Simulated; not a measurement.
# The band structure of KTaO₃

KTaO₃ (space group Pm3̄m, No. 221), with a = 3.988 Å. The plot shows bands taken from a PBEsol calculation by the program (a plane-wave cutoff of 420 eV and 6 × 6 × 6 k-points). Dots are the computed points. Zero is the top of the valence band.

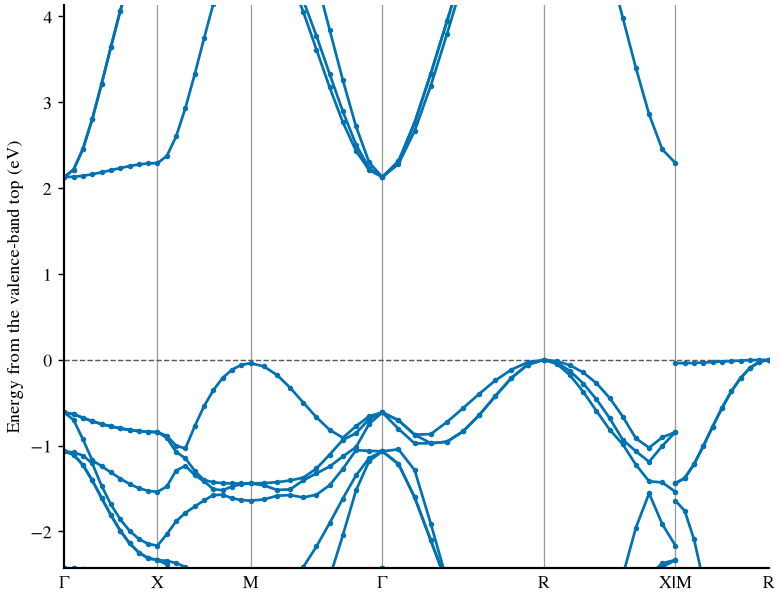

Along this path the valence-band top lies at R and the conduction-band bottom at Γ. That makes an indirect gap of 2.13 eV. Vertical transitions start at 2.74 eV, at Γ. PBEsol as a rule gives too small a gap, so the measured one is probably larger. No spin–orbit coupling is included, which for Ta changes the bands noticeably.

| point | highest filled (eV) | lowest empty (eV) | difference (eV) |
| --- | --- | --- | --- |
| Γ | −0.61 | 2.13 | 2.74 |
| X | −0.84 | 2.29 | 3.13 |
| M | −0.04 | 5.05 | 5.09 |
| R | 0.00 | 6.48 | 6.48 |

Some of these levels lie outside the frame of the plot.

Cost of the run (SCF, optical response and bands, PBEsol, KTaO3, 5 atoms, k-mesh 6×6×6, cutoff 420 eV, dense mesh 8×8×8): 5.9 s of wall time on 4 threads of AMD EPYC 9R45 (Zen 5), shared host.
